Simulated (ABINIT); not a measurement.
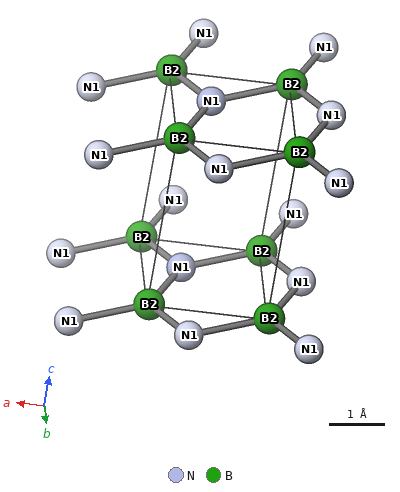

Fig. 1: The input geometry (ball-and-stick view of the cell of the calculation, seen at an oblique angle; neighbours outside the cell are drawn fainter; atoms are numbered from 1 in the order of the input). Near neighbours in the crystal (not all of them lie inside the picture): N has 3 B at 1.40 to 1.52 Å; B has 3 N at 1.40 to 1.52 Å.

**BN: dielectric calculation (part 1 of 3)**

System: BN (P1, 2 atoms in the cell).
Method: Kohn-Sham DFT of a periodic cell, RPBE, unnamed-code PAW PBE default generated set, frozen core, no spin polarisation (ABINIT 10.8.3).

The structure derives from a Materials Project entry.

## The input
```
# Datasets
ndtset 3

# Pseudopotentials
pp_dirpath "./"
pseudos "N.GGA_PBE-dft.xml, B.GGA_PBE-dft.xml"

# Structure
acell 3*1.0 Angstrom
rprim
     2.5080409239     0.0000000000     0.0000000000
    -1.2467107647     2.1762310413     0.0000000000
    -0.6306650796    -1.0881155206     3.0225400000
ntypat 2
znucl 7 5
natom 2
typat 1 2
chkprim 0
chksymtnons 0
tolsym 1.0e-6
xred
   0.6685060000   0.3323850000   0.9849990000
   0.9796430000   0.9834990000   0.0018060000

# Plane-wave basis
ecut 16.0
pawecutdg 32.0
pawxcdev 0
pawovlp -1

# k points
ngkpt 10 10 8
nshiftk 1
shiftk 0.0 0.0 0.0

# Exchange and correlation
ixc 15

# Bands and occupations
nband 4
occopt 1

# SCF cycle
nstep 80
diemac 6.0
diemix 0.2

# Output
prteig 0
prtebands 0
prtwf 0
prtden 0
prtpot 0

# Dataset 1: ground state
kptopt1 1
tolvrs1 1.0e-11
prtwf1 1
tolwfr1 1.0e-15

# Dataset 2: derivatives of the wave functions by k
iscf2 -3
rfelfd2 2
rfdir2 1 1 1
getwfk2 1
kptopt2 2
nqpt2 1
qpt2 0.0 0.0 0.0
tolwfr2 1.0e-18
prtwf2 1

# Dataset 3: response at q = 0 to electric field
rfelfd3 3
rfdir3 1 1 1
getwfk3 1
getddk3 2
kptopt3 2
nqpt3 1
qpt3 0.0 0.0 0.0
tolvrs3 1.0e-5
```

## File mrgddb.in
```
merged_DDB
BN
2
runo_DS1_DDB
runo_DS3_DDB
```

## File anaddb.abi
```
ddb_filepath "merged_DDB"
output_file "anaddb.abo"
outdata_prefix "ana"
asr 1
chneut 1
dipdip 1
dieflag 2
enunit 0
```

Command:
```bash
abinit run.abi > log 2>&1
mrgddb < mrgddb.in > mrgddb.log 2>&1
anaddb anaddb.abi > anaddb.log 2>&1
```

## The program's output
```
.Version 10.8.3 of ABINIT
 DATASET    1 : space group P1 (#  1); Bravais aP (primitive triclinic)
================================================================================
 Values of the parameters that define the memory need for DATASET  1.
     intxc =       0    ionmov =       0      iscf =      17    lmnmax =      13
     lnmax =       5     mgfft =      24  mpssoang =       3    mqgrid =    3001
     natom =       2  nloc_mem =       2    nspden =       1   nspinor =       1
    nsppol =       1      nsym =       1    n1xccc =       1    ntypat =       2
    occopt =       1   xclevel =       2
       mpw =         351          nfft =        7776          nkpt =         404
 PAW method is used; the additional fine FFT grid is defined by:
   mgfftf=        32    nfftf =     23328
================================================================================
================================================================================

 DATASET    2 : space group P1 (#  1); Bravais aP (primitive triclinic)
================================================================================
 Values of the parameters that define the memory need for DATASET  2 (RF).
     intxc =       0      iscf =      -3    lmnmax =      13     lnmax =       5
     mgfft =      24  mpssoang =       3    mqgrid =    3001     natom =       2
  nloc_mem =       2    nspden =       1   nspinor =       1    nsppol =       1
      nsym =       1    n1xccc =       1    ntypat =       2    occopt =       1
   xclevel =       2
      nfft =        7776          nkpt =         404
================================================================================
================================================================================

 DATASET    3 : space group P1 (#  1); Bravais aP (primitive triclinic)
================================================================================
 Values of the parameters that define the memory need for DATASET  3 (RF).
     intxc =       0      iscf =       7    lmnmax =      13     lnmax =       5
     mgfft =      24  mpssoang =       3    mqgrid =    3001     natom =       2
  nloc_mem =       2    nspden =       1   nspinor =       1    nsppol =       1
      nsym =       1    n1xccc =       1    ntypat =       2    occopt =       1
   xclevel =       2
      nfft =        7776          nkpt =         404
================================================================================
================================================================================

--------------------------------------------------------------------------------
------------- Echo of variables that govern the present computation ------------
--------------------------------------------------------------------------------
 -outvars: echo values of preprocessed input variables --------
            acell      1.8897261259E+00  1.8897261259E+00  1.8897261259E+00 Bohr
              amu      1.40067400E+01  1.08110000E+01
          chkprim           0
      chksymtnons           0
           diemac      6.00000000E+00
           diemix      2.00000000E-01
             ecut      1.60000000E+01 Hartree
           getddk1          0
           getddk2          0
           getddk3          2
           getwfk1          0
           getwfk2          1
           getwfk3          1
             iscf1         17
             iscf2         -3
             iscf3          7
                       outvar_i_n : Printing only first  50 k-points.
              ixc          15
           jdtset        1    2    3
                       outvar_i_n : Printing only first  50 k-points.
           kptopt1          1
           kptopt2          2
           kptopt3          2
         kptrlatt       10    0    0      0   10    0      0    0    8
          kptrlen      4.73951046E+01
            natom           2
            nband           4
           ndtset           3
            ngfft          18      18      24
          ngfftdg          27      27      32
             nkpt         404
             nqpt1          0
             nqpt2          1
             nqpt3          1
            nstep          80
             nsym           1
           ntypat           2
        optdriver1          0
        optdriver2          1
        optdriver3          1
        pawecutdg      3.20000000E+01 Hartree
          pawovlp     -1.0000000000E+00
         pawxcdev           0
           prtden           0
        prtebands           0
           prteig           0
            prtwf1          1
            prtwf2          1
            prtwf3          0
           rfelfd1          0
           rfelfd2          2
           rfelfd3          3
            rprim      2.5080409239E+00  0.0000000000E+00  0.0000000000E+00
                      -1.2467107647E+00  2.1762310413E+00  0.0000000000E+00
                      -6.3066507960E-01 -1.0881155206E+00  3.0225400000E+00
          spgroup           1
           tolsym      1.00000000E-06
           tolvrs1     1.00000000E-11
           tolvrs2     0.00000000E+00
           tolvrs3     1.00000000E-05
           tolwfr1     1.00000000E-15
           tolwfr2     1.00000000E-18
           tolwfr3     0.00000000E+00
            typat      1  2
           useylm           1
                       outvars : Printing only first  50 k-points.
           xangst      6.4104797561E-01 -3.4844614501E-01  2.9771988775E+00
                       1.2297069633E+00  2.1383559163E+00  5.4587072400E-03
            xcart      1.2114051075E+00 -6.5846778370E-01  5.6260905008E+00
                       2.3238093758E+00  4.0409070414E+00  1.0315461685E-02
             xred      6.6850600000E-01  3.3238500000E-01  9.8499900000E-01
                       9.7964300000E-01  9.8349900000E-01  1.8060000000E-03
            znucl        7.00000    5.00000

================================================================================

 chkinp: Checking input parameters for consistency, jdtset=   1.

 chkinp: Checking input parameters for consistency, jdtset=   2.

 chkinp: Checking input parameters for consistency, jdtset=   3.

================================================================================
== DATASET  1 ==================================================================

--- !DatasetInfo
iteration_state: {dtset: 1, }
dimensions: {natom: 2, nkpt: 404, mband: 4, nsppol: 1, nspinor: 1, nspden: 1, mpw: 351, }
cutoff_energies: {ecut:  16.0, pawecutdg:  32.0, }
electrons: {nelect:   8.00000000E+00, charge:   0.00000000E+00, occopt:   1.00000000E+00, tsmear:   1.00000000E-02, }
meta: {optdriver: 0, ionmov: 0, optcell: 0, iscf: 17, paral_kgb: 0, }
...

 Exchange-correlation functional for the present dataset will be:
  GGA: RPBE functional - ixc=15
  Hammer, L. B. Hansen, and J. K. Norskov, PRB 59, 7413 (1999)

 Real(R)+Recip(G) space primitive vectors, cartesian coordinates (Bohr,Bohr^-1):
 R(1)=  4.7395105  0.0000000  0.0000000  G(1)=  0.2109923  0.1208724  0.0875385
 R(2)= -2.3559419  4.1124807  0.0000000  G(2)=  0.0000000  0.2431622  0.0875385
 R(3)= -1.1917843 -2.0562403  5.7117728  G(3)=  0.0000000  0.0000000  0.1750770
 Unit cell volume ucvol=  1.1132899E+02 bohr^3
 Angles (23,13,12)=  1.01107046E+02  1.01107046E+02  1.19807365E+02 degrees

 Coarse grid specifications (used for wave-functions):

 getcut: wavevector=  0.0000  0.0000  0.0000  ngfft=  18  18  24
         ecut(hartree)=     16.000   => boxcut(ratio)=   2.11396

 Fine grid specifications (used for densities):

 getcut: wavevector=  0.0000  0.0000  0.0000  ngfft=  27  27  32
         ecut(hartree)=     32.000   => boxcut(ratio)=   2.03412

--- Pseudopotential description ------------------------------------------------
- pspini: atom type   1  psp file is ./N.GGA_PBE-dft.xml
 Pseudopotential format is: paw10
 basis_size (lnmax)=  5 (lmn_size= 13), orbitals=   0   0   1   1   2
 Spheres core radius: rc_sph= 1.93318983
 Shapefunction is NUMERIC type: directly read from atomic data file
 Radius for shape functions =  1.93318983
 Compensation charge density is not taken into account in XC energy/potential

- pspini: atom type   2  psp file is ./B.GGA_PBE-dft.xml
 Pseudopotential format is: paw10
 basis_size (lnmax)=  5 (lmn_size= 13), orbitals=   0   0   1   1   2
 Spheres core radius: rc_sph= 2.17696450
 Shapefunction is NUMERIC type: directly read from atomic data file
 Radius for shape functions =  2.17696450
 Compensation charge density is not taken into account in XC energy/potential

   4.98443819E+01                                ecore*ucvol(ha*bohr**3)
--------------------------------------------------------------------------------

================================================================================

--- !BeginCycle
iteration_state: {dtset: 1, }
solver: {iscf: 17, nstep: 80, nline: 4, wfoptalg: 10, }
tolerances: {tolwfr: 1.00E-15, tolvrs: 1.00E-11, }
...

     iter   Etot(hartree)      deltaE(h)  residm     nres2
 ETOT  1  -13.003870556081    -1.300E+01 1.045E-01 1.490E+01
 ETOT  2  -12.978682038737     2.519E-02 7.681E-07 6.917E+00
 ETOT  3  -12.955538737476     2.314E-02 3.638E-04 1.375E+00
 ETOT  4  -12.953132859762     2.406E-03 5.804E-05 1.796E-01
 ETOT  5  -12.952588976844     5.439E-04 9.984E-06 1.988E-02
 ETOT  6  -12.952725511211    -1.365E-04 1.308E-06 2.961E-03
 ETOT  7  -12.952733480107    -7.969E-06 6.761E-08 3.547E-04
 ETOT  8  -12.952741208241    -7.728E-06 6.111E-08 7.998E-05
 ETOT  9  -12.952741408030    -1.998E-07 1.896E-09 7.949E-06
 ETOT 10  -12.952741476325    -6.830E-08 3.487E-09 1.150E-06
 ETOT 11  -12.952741483659    -7.334E-09 2.252E-11 2.281E-07
 ETOT 12  -12.952741484195    -5.353E-10 4.688E-11 4.213E-08
 ETOT 13  -12.952741484617    -4.226E-10 1.528E-11 3.431E-09
 ETOT 14  -12.952741484671    -5.306E-11 6.811E-13 1.633E-09
 ETOT 15  -12.952741484706    -3.591E-11 5.636E-14 8.784E-10
 ETOT 16  -12.952741484731    -2.426E-11 7.248E-14 5.419E-10
 ETOT 17  -12.952741484745    -1.385E-11 2.187E-14 2.372E-10
 ETOT 18  -12.952741484754    -9.603E-12 2.464E-14 1.089E-10
 ETOT 19  -12.952741484760    -6.041E-12 9.999E-16 7.156E-11
 ETOT 20  -12.952741484765    -4.411E-12 1.201E-15 3.541E-11
 ETOT 21  -12.952741484767    -2.267E-12 9.946E-16 2.375E-11
 ETOT 22  -12.952741484768    -1.418E-12 1.502E-15 1.830E-11
 ETOT 23  -12.952741484769    -9.379E-13 9.930E-16 1.263E-11
 ETOT 24  -12.952741484770    -5.613E-13 9.989E-16 7.897E-12

 At SCF step   24  max residual=  9.99E-16 < tolwfr=  1.00E-15 AND nres2   =  7.90E-12 < tolvrs=  1.00E-11 =>converged.

 Cartesian components of stress tensor (hartree/bohr^3)
  sigma(1 1)= -6.77734050E-05  sigma(3 2)= -4.03670083E-05
  sigma(2 2)= -4.85849499E-04  sigma(3 1)= -1.90982077E-05
  sigma(3 3)= -3.58312099E-04  sigma(2 1)=  1.75609139E-04

--- !ResultsGS
iteration_state: {dtset: 1, }
comment   : Summary of ground state results
lattice_vectors:
- [  4.7395105,   0.0000000,   0.0000000, ]
- [ -2.3559419,   4.1124807,   0.0000000, ]
- [ -1.1917843,  -2.0562403,   5.7117728, ]
lattice_lengths: [   4.73951,    4.73951,    6.18650, ]
lattice_angles: [101.107, 101.107, 119.807, ] # degrees, (23, 13, 12)
lattice_volume:   1.1132899E+02
convergence: {deltae: -5.613E-13, res2:  7.897E-12, residm:  9.989E-16, diffor: null, }
etotal    :  -1.29527415E+01
entropy   :   0.00000000E+00
fermie    :   1.75010089E-01
cartesian_stress_tensor: # hartree/bohr^3
- [ -6.77734050E-05,   1.75609139E-04,  -1.90982077E-05, ]
- [  1.75609139E-04,  -4.85849499E-04,  -4.03670083E-05, ]
- [ -1.90982077E-05,  -4.03670083E-05,  -3.58312099E-04, ]
pressure_GPa:   8.9434E+00
xred      :
- [  6.6851E-01,   3.3238E-01,   9.8500E-01,  N]
- [  9.7964E-01,   9.8350E-01,   1.8060E-03,  B]
cartesian_forces: # hartree/bohr
- [ -3.25440830E-02,  -4.09112719E-02,   1.12252010E-02, ]
- [  3.25440830E-02,   4.09112719E-02,  -1.12252010E-02, ]
force_length_stats: {min:   5.34682583E-02, max:   5.34682583E-02, mean:   5.34682583E-02, }
...

 Integrated electronic density in atomic spheres:
 ------------------------------------------------
 Atom  Sphere_radius  Integrated_density
    1        1.93319          5.55747948
    2        2.17696          4.49491078

================================================================================

 ----iterations are completed or convergence reached----

 Mean square residual over all n,k,spin=   48.928E-17; max=  99.894E-17
 reduced coordinates (array xred) for    2 atoms
       0.668506000000      0.332385000000      0.984999000000
       0.979643000000      0.983499000000      0.001806000000
 rms dE/dt=  1.4962E-01; max dE/dt=  1.8702E-01; dE/dt below (all hartree)
    1       0.154243523302      0.091571960283     -0.187024852813
    2      -0.154242520250     -0.091577730772      0.187024610139

 cartesian coordinates (angstrom) at end:
    1      0.64104797560696    -0.34844614501298     2.97719887746000
    2      1.22970696330673     2.13835591625730     0.00545870724000

 cartesian forces (hartree/bohr) at end:
    1     -0.03254408300582    -0.04091127193453     0.01122520100529
    2      0.03254408300582     0.04091127193453    -0.01122520100529
 frms,max,avg= 3.0869913E-02 4.0911272E-02  -1.058E-07  6.410E-07  2.299E-07 h/b
```

The ABINIT run behind this (2 atoms in its input) took 13 min of wall time on one thread of Arm Neoverse V1. The host was shared with other jobs.
